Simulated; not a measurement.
# ZnSiP2: further runs on the relaxed cell

Aim: for ZnSiP2, compute bands, density of states and charges, locate the band edges and the effective masses, compute the optical spectrum and repeat the electronic structure at other levels of theory.

Computed with an electronic-structure code (DFT PBE, scalar-relativistic, plane waves, PAW, unless a step's input says otherwise).

1 further run of the same task is left out (set aside as unsound or not needed).

## 1. The system as given

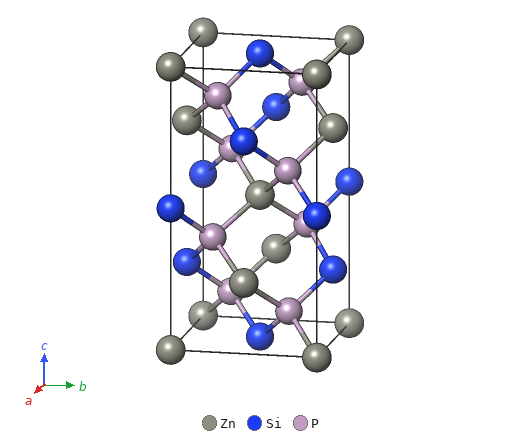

Start, viewed slightly off an axis; zinc grey, silicon blue, phosphorus pink. Atoms on the faces are drawn again on the opposite ones. The cell drawn here is the conventional one.

As a file:

```cif
data_structure
_symmetry_space_group_name_H-M 'I-42d'
_symmetry_Int_Tables_number 122
_cell_length_a 5.4178
_cell_length_b 5.4178
_cell_length_c 10.5376
_cell_angle_alpha 90.000
_cell_angle_beta 90.000
_cell_angle_gamma 90.000
_cell_volume 309.31
loop_
_atom_site_label
_atom_site_type_symbol
_atom_site_symmetry_multiplicity
_atom_site_Wyckoff_symbol
_atom_site_fract_x
_atom_site_fract_y
_atom_site_fract_z
_atom_site_occupancy
Zn1 Zn 4 a 0.00000 0.00000 0.00000 1
Si1 Si 4 b 0.50000 0.50000 0.00000 1
P1 P 8 d 0.26725 0.25000 0.12500 1
```

It goes back to an entry of the Materials Project.

It is the result of an earlier relaxation at this level (volume 19.33 Å³/atom; gap on the mesh: 1.36 eV).

## 2. Bands, states and charges

Input file input.yaml:

```yaml
crystal:
  lattice:
    - [-2.7089149807, 2.7089149807, 5.2688230683]
    - [2.7089149807, -2.7089149807, 5.2688230683]
    - [2.7089149807, 2.7089149807, -5.2688230683]
  atoms:
    - { symbol: Zn, position: [0.0, 0.0, 0.0] }
    - { symbol: Zn, position: [0.75, 0.25, 0.5] }
    - { symbol: Si, position: [0.5, 0.5, 0.0] }
    - { symbol: Si, position: [0.25, 0.75, 0.5] }
    - { symbol: P, position: [0.375, 0.3922484122, 0.5172484122] }
    - { symbol: P, position: [0.875, 0.8577515878, 0.4827515878] }
    - { symbol: P, position: [0.6077515878, 0.125, 0.9827515878] }
    - { symbol: P, position: [0.1422484122, 0.625, 0.0172484122] }
basis:
  ecutwfc: 420
kpoints:
  mp_grid: { grid: [8, 8, 8] }
  band_path:
    path:
      - [[0.0, 0.0, 0.0], [0.0, 0.0, 0.5], [0.25, 0.25, 0.25], [0.0, 0.5, 0.0], [0.0, 0.0, 0.0], [0.5, 0.5, -0.5], [0.3160851, 0.6839149, -0.3160851]]
      - [[-0.3160851, 0.3160851, 0.3160851], [0.0, 0.0, 0.0]]
      - [[0.0, 0.0, 0.5], [-0.13217019, 0.13217019, 0.5]]
      - [[0.5, 0.5, -0.13217019], [0.5, 0.5, -0.5]]
    npoints: 14
hamiltonian:
  xc: pbe
scf:
  occupations: { method: gaussian, width: 0.02 }
  n_extra_bands: 20
output:
  forces: true
  stress: true
  eigenvalues: true
  populations: true
  dos: { projected: true, de: 0.02, nscf_kmesh: { grid: [12, 12, 12] } }
  bader: true
  write_density: true
  write_potential: true
  elf: true
  volumetric_format: npy
```

Run with:

```
$ dft run input.yaml --threads 4 --pin off --max-ram 10240MiB --backend cpu --events-out ev --progress --plain --runs-dir out
```

Standard output:

```text
Warning: RAYON_NUM_THREADS=4 ignored (pool sized by the plan → 4); use --threads N
scf.n_extra_bands = 20 over 26 filled bands (N_el = 52.0): the run solves 46 bands
Engine: dft, aarch64-unknown-linux-gnu
Pseudopotentials: kind: paw
Pseudopotential: Zn, paw, valence charge 12, recommended cutoff 420 eV (normal), Zn.paw
Pseudopotential: Si, paw, valence charge 4, recommended cutoff 420 eV (normal), Si.paw
Pseudopotential: P, paw, valence charge 5, recommended cutoff 420 eV (normal), P.paw
Functional definition: PBE
  parameter kappa = 0.804
  parameter beta = 0.06672455060314922
  exchange = pbe_x(kappa = kappa, mu = beta*pi^2/3)
  correlation = pbe_c(beta = beta)
Crystal: 8 atoms, lattice volume = 154.655 Å³
Basis set: ecut = 420 eV, 3001 PW (Γ), exchange–correlation on 90×90×90 points (8 copies of the dense FFT grid, shifted against one another)
Bands: 46, of which v1, the nominal top of the filled ones, is band 26 counted from 1 (25 counted from 0)
Symmetry: 8 space group operations
Space group: I-42d (ITA 122), of the structure as read, at distance tolerance 5.4e-5 Å
k-points: 59 of 512 (time reversal used)
Non-local potential: Zn, projectors of the file, l = 0: 2, l = 1: 2, l = 2: 3, l = 3: 1
Non-local potential: Si, projectors of the file, l = 0: 2, l = 1: 2, l = 2: 2
Non-local potential: P, projectors of the file, l = 0: 2, l = 1: 2, l = 2: 2
PAW form: soft (Blöchl's): semilocal exchange-correlation on the pseudo side does not see the compensation charge
PAW one-centre angular grid: Zn, 590 points (default); XC on 64 Gauss nodes
PAW one-centre angular grid: Si, 110 points (default); XC on 64 Gauss nodes
PAW one-centre angular grid: P, 110 points (default); XC on 64 Gauss nodes
Initial density: superposition of atomic densities (neutral atoms: chi_scale 0, normalization atom), corrected by the library's trained network
Initial wavefunctions: pseudopotential atomic-orbital guess
Functional: x = pbe(κ = 0.804, μ = 0.2195149727645171), c = pbe(β = 0.06672455060314922)
SCF iter   1: F=—  HF=-10935.073019 eV  |F-HF|=—  |Δ(HF+E_count)|=         —  Δρ=1.00e-3  dr2=1.07e-3  ethr=1.77e-3  ⟨swp⟩=8.5  Hψ=15994  notcnv=0  defer=253
preconditioner: auto → Resta (q_TF=auto, 2.275 Å⁻¹)  ε∞=4.4  [insulator: Δε(μ)=1.354 eV  Ē_g=11.732 eV  σ=0.020 eV  W_gap=1.00  n_scr=30 (ndim 8)  ℏωp=21.5 eV  f_vac=0.000  D(μ)=0.00/eV (n_scr^D=0)  ε∞_Penn≈4.4]
SCF iter   2: F=—  HF=-10935.071184 eV  |F-HF|=—  |Δ(HF+E_count)|=   1.83e-3  Δρ=5.67e-4  dr2=3.03e-4  ethr=2.06e-6  ⟨swp⟩=3.0  Hψ=5460  notcnv=0  defer=710
SCF iter   3: F=—  HF=-10935.071298 eV  |F-HF|=—  |Δ(HF+E_count)|=   1.14e-4  Δρ=1.38e-4  dr2=2.95e-5  ethr=5.82e-7  ⟨swp⟩=2.0  Hψ=3429  notcnv=0  defer=710
SCF iter   4: F=—  HF=-10935.071346 eV  |F-HF|=—  |Δ(HF+E_count)|=   4.75e-5  Δρ=7.45e-5  dr2=8.20e-6  ethr=5.67e-8  ⟨swp⟩=2.0  Hψ=3191  notcnv=0  defer=710
SCF iter   5: F=—  HF=-10935.071344 eV  |F-HF|=—  |Δ(HF+E_count)|=   1.46e-6  Δρ=4.56e-5  dr2=2.77e-6  ethr=1.58e-8  ⟨swp⟩=2.0  Hψ=3189  notcnv=0  defer=710
SCF iter   6: F=-10935.071345 eV  HF=-10935.071345 eV  |F-HF|=1.35e-7  |Δ(HF+E_count)|=   7.20e-7  Δρ=7.10e-6  dr2=9.77e-8  ethr=1.92e-10  ⟨swp⟩=18.7  Hψ=26154  notcnv=0
SCF 1 converged in 6 iterations: F = -10935.071345 eV  dr2 = 9.77e-8
  Residual-converged pass: ⟨swp⟩=1.1  Hψ=2971  notcnv=0  max |occ|·‖R‖ = 7.0e-9 eV (tolerance 1.0e-8 eV)  dr2=9.77e-8  dr2_onsite=3.86e-9  max |Δocc| = 0.0e0
NSCF: frozen V_eff on 130 k-points
NSCF: frozen V_eff on 163 k-points
SCF converged after 6 iterations
Free energy (F): -10935.071345 eV
Harris-Foulkes:  -10935.071345 eV  (|F-HF|=1.35e-7)
Internal energy: -10935.071345 eV  (E = F + TS)
E sigma→0 (E₀):  -10935.071345 eV
Fermi energy:    7.278448 eV
--- Per-component energies (eV) ---
  E_band       = 44.209916
  E_kinetic    = 625.468885
  E_local      = -4516.220521  (includes V_loc(G=0)·N_el)
  E_nonlocal   = 1407.941128
  E_hartree    = 1894.415236
  E_xc         = -632.751815
  E_vxc        = -443.043338  (∫ρ·V_xc dr)
  E_paw        = -6952.700439  (= ΣΔE_a)
  E_vpaw       = -818.770797  (= ΣTr[D̂ρ^β])
  E_aug_tail   = -0.000703  (compensation charges beyond the density's cutoff)
  E_ewald      = -2761.223116
  E_smearing   = -0.000000  (= −TS)
  E_closure    = -0.000000  (closes the sum)
  Σ components = -10935.071345   (vs F -10935.071345, Δ=0.00e0)
--- Forces (eV/Å), atoms counted from 1 ---
  atom   1  Zn    -0.00000000     0.00000000     0.00000000
  atom   2  Zn     0.00000000    -0.00000000     0.00000000
  atom   3  Si    -0.00000000    -0.00000000     0.00000000
  atom   4  Si     0.00000000     0.00000000     0.00000000
  atom   5  P      0.00265430     0.00000000     0.00000000
  atom   6  P     -0.00265430     0.00000000     0.00000000
  atom   7  P     -0.00000000    -0.00265430     0.00000000
  atom   8  P      0.00000000     0.00265430    -0.00000000
  max |Σ_I F_I| component: 9.71e-17 eV/Å
--- Stress (GPa, compression-positive) ---
        0.035423       0.000000       0.000000
        0.000000       0.035423      -0.000000
        0.000000      -0.000000       0.039872
  P = ⅓ Tr σ = 0.0369 GPa (0.369 kbar)
--- Band table (eV; the first three rows and the last of 59) ---
  k-point 0: bands = ["-6.2984", "-3.4363", "-3.4310", "-3.4310", "-1.9105", "-0.1002", "-0.0467", "-0.0467", "-0.0310", "0.0853", "0.1071", "0.1090", "0.2191", "0.2271", "0.2271", "0.4174", "1.9394", "2.3410", "2.3410", "2.6511", "3.1664", "4.3218", "4.3218", "6.4709", "6.4709", "6.6009", "7.9560", "8.5110", "9.0209", "9.8832", "9.8832", "10.0699", "11.3947", "11.3947", "11.7289", "12.0989", "12.3961", "13.2511", "13.2511", "13.3500", "15.5480", "15.6548", "16.6860", "17.1525", "17.1525", "17.3970"]
  k-point 1: bands = ["-6.1913", "-3.6578", "-3.5474", "-3.4415", "-1.7127", "-0.1710", "-0.0893", "-0.0490", "-0.0128", "0.0508", "0.0684", "0.1352", "0.1691", "0.2372", "0.2640", "0.5207", "1.8539", "2.4142", "2.4143", "2.9765", "3.1879", "4.2098", "4.5135", "5.5831", "6.2219", "6.4277", "8.2596", "9.2895", "9.3800", "9.8814", "10.1395", "10.5633", "10.8753", "11.0279", "11.7808", "12.0725", "12.8393", "12.9751", "13.9881", "14.2879", "15.0768", "15.1875", "15.7923", "16.0335", "16.4710", "16.5903"]
  k-point 2: bands = ["-5.8863", "-4.0877", "-3.7812", "-3.5116", "-1.3155", "-0.3159", "-0.0826", "-0.0520", "0.0113", "0.0254", "0.0288", "0.1198", "0.1549", "0.2223", "0.2843", "0.4279", "1.5959", "2.2299", "3.1074", "3.3779", "3.6575", "4.1104", "4.6657", "5.0861", "5.4970", "6.2984", "8.6499", "9.4223", "9.6853", "10.4069", "10.5659", "10.6466", "11.3048", "11.3306", "11.5002", "12.0899", "13.0368", "13.0739", "13.9690", "14.2121", "14.7582", "14.8777", "15.0939", "15.3340", "15.6857", "16.2500"]
  k-point 58: bands = ["-5.3339", "-5.3339", "-3.4743", "-3.4743", "-0.6595", "-0.6595", "-0.0486", "-0.0486", "0.0018", "0.0018", "0.0765", "0.0765", "0.1500", "0.1500", "0.3995", "0.3995", "2.8096", "2.8096", "3.0308", "3.0308", "4.4533", "4.4533", "4.7533", "4.7533", "5.5203", "5.5203", "8.1607", "8.1607", "8.3339", "8.3339", "9.1796", "9.1796", "10.4339", "10.4339", "12.9392", "12.9392", "13.3356", "13.3356", "14.5571", "14.5571", "16.5631", "16.5631", "16.9559", "16.9559", "17.3815", "17.3815"]
--- Löwdin populations: 8 sites ---
  site symbol       q [e]
     0     Zn     10.7564
     1     Zn     10.7564
     2     Si      3.6226
     3     Si      3.6226
     4      P      5.6307
     5      P      5.6307
     6      P      5.6307
     7      P      5.6307
  spilling = 0.013831 (of n_electrons = 52.000000)
--- Bader charges: 8 sites ---
  site symbol  charge [e]  shift [e]
     0     Zn      0.6079     0.0001
     1     Zn      0.6079     0.0001
     2     Si      1.8813     0.0265
     3     Si      1.8813     0.0265
     4      P     -1.2446     0.0133
     5      P     -1.2446     0.0133
     6      P     -1.2446     0.0133
     7      P     -1.2446     0.0133
  estimated error of the sums over rays = 4.0e-4 e
```

Run time: 2.4 min. Hardware: 4 threads of Arm Neoverse N1, shared host; peak memory 1 GiB.

Site by site:

```csv
atom,Löwdin electrons,Bader charge (e),Bader volume (Å³)
Zn1,10.76,+0.61,15.0
Zn2,10.76,+0.61,15.0
Si3,3.62,+1.88,10.1
Si4,3.62,+1.88,10.1
P5,5.63,-1.24,26.1
P6,5.63,-1.24,26.1
P7,5.63,-1.24,26.1
P8,5.63,-1.24,26.1
```

The Löwdin counts miss 0.72 of the 52 electrons, which the atomic orbitals do not span, so they are no charges.

bands.tsv at the labelled points (eV, zero at the valence-band top; the bands nearest the gap):

```tsv
point	band 23	band 24	band 25	band 26	band 27	band 28	band 29	band 30
Γ	-2.28	-0.13	-0.13	0.00	1.36	1.91	2.42	3.28
X	-1.02	-1.02	-0.54	-0.54	1.91	1.91	3.12	3.12
P	-1.03	-1.03	-0.88	-0.88	2.62	2.62	2.91	2.91
N	-2.13	-1.71	-1.41	-0.76	2.72	2.86	2.92	4.18
Γ	-2.28	-0.13	-0.13	0.00	1.36	1.91	2.42	3.28
M	-1.85	-1.85	-1.08	-1.08	1.56	1.56	1.73	1.73
S	-2.16	-1.97	-0.99	-0.56	1.67	2.82	2.97	3.08
S0	-2.16	-1.97	-0.99	-0.56	1.67	2.82	2.97	3.08
Γ	-2.28	-0.13	-0.13	0.00	1.36	1.91	2.42	3.28
X	-1.02	-1.02	-0.54	-0.54	1.91	1.91	3.12	3.12
R	-1.12	-1.12	-0.88	-0.88	2.23	2.23	3.49	3.49
G	-1.12	-1.12	-0.88	-0.88	2.23	2.23	3.49	3.49
M	-1.85	-1.85	-1.08	-1.08	1.56	1.56	1.73	1.73
```

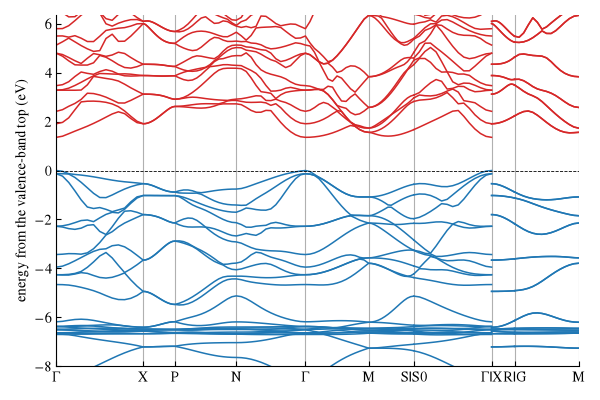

Bands along the path; filled bands blue, empty bands red. Deeper bands lie below the window drawn.

Counts of states by energy window (eV from the valence-band top), total and by projection:

```
from  to  total  Zn 4s  Zn 3d  Si 3p  P 3s  P 3p
  -8  -7   3.12   0.04   1.15   0.14  0.29  0.85
  -7  -6  19.21   0.14  17.30   0.32  0.19  1.03
  -6  -5   2.16   0.24   0.50   0.27  0.18  0.78
  -5  -4   3.34   0.42   0.19   0.69  0.15  1.82
  -4  -3   4.61   0.24   0.15   1.24  0.15  2.73
  -3  -2   4.21   0.07   0.16   0.59  0.29  2.91
  -2  -1   4.19   0.05   0.14   0.32  0.18  3.28
  -1   0   2.99   0.01   0.11   0.13  0.06  2.50
   0   1   0.00   0.00   0.00   0.00  0.00  0.00
   1   2   0.63   0.02   0.00   0.21  0.06  0.14
   2   3   5.41   0.30   0.02   1.29  0.52  1.50
   3   4   4.43   0.36   0.01   1.26  0.34  1.03
   4   5   5.04   0.39   0.01   1.06  0.22  1.12
   5   6   5.17   0.35   0.01   0.65  0.11  0.95
   6   7   4.50   0.26   0.01   0.47  0.09  0.67
```

A further 8 or so states lie below the table's range.

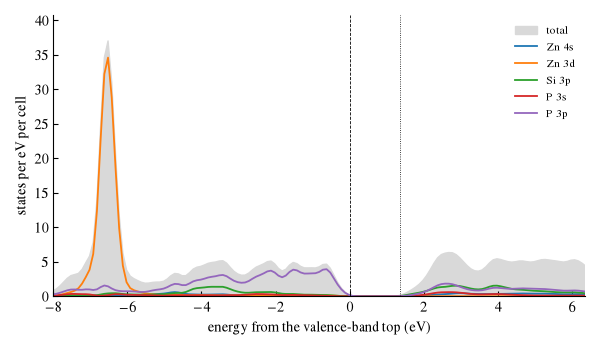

Total and projected density of states, smoothed over about 0.40 eV. The dotted line marks the lowest empty level found on the path.

Axes a, b and c in the maps are those of this run's conventional cell (a, b, c = 5.418, 5.418, 10.538 Å).

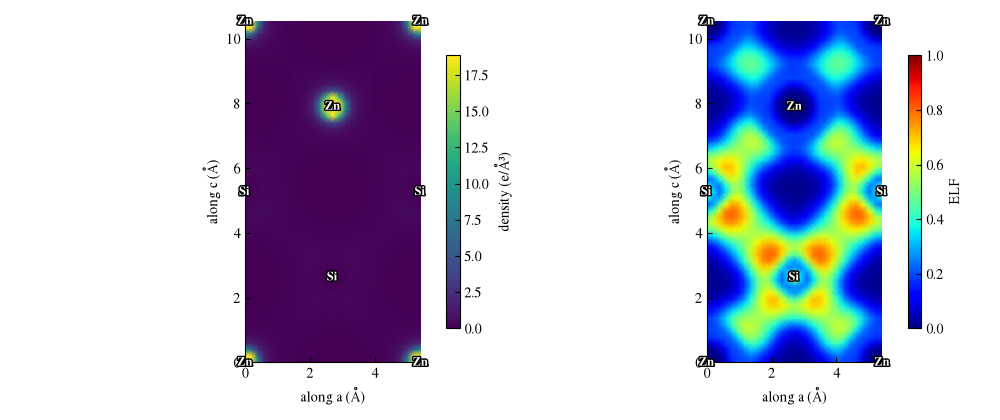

Density (left) and ELF (right) in a lattice plane of the grid's cell (edges 5.42 and 10.54 Å, at 0.000 of the third edge), which holds Zn and Si. Only atoms in the plane are labelled; the density scale stops at 18.86 e/Å³. Both are smooth fields of the valence electrons: close to the nuclei they are not physical.

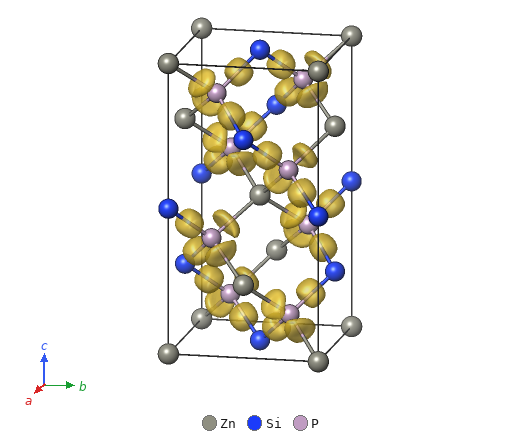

Surface of ELF = 0.85, drawn in one cell.

Maxima of ELF outside the ion cores: 0.93 on the Si–P line, 1.1 Å from Si; 0.93 in the shell around P, 0.8 Å from P.

(Continued in part 2 of 4.)
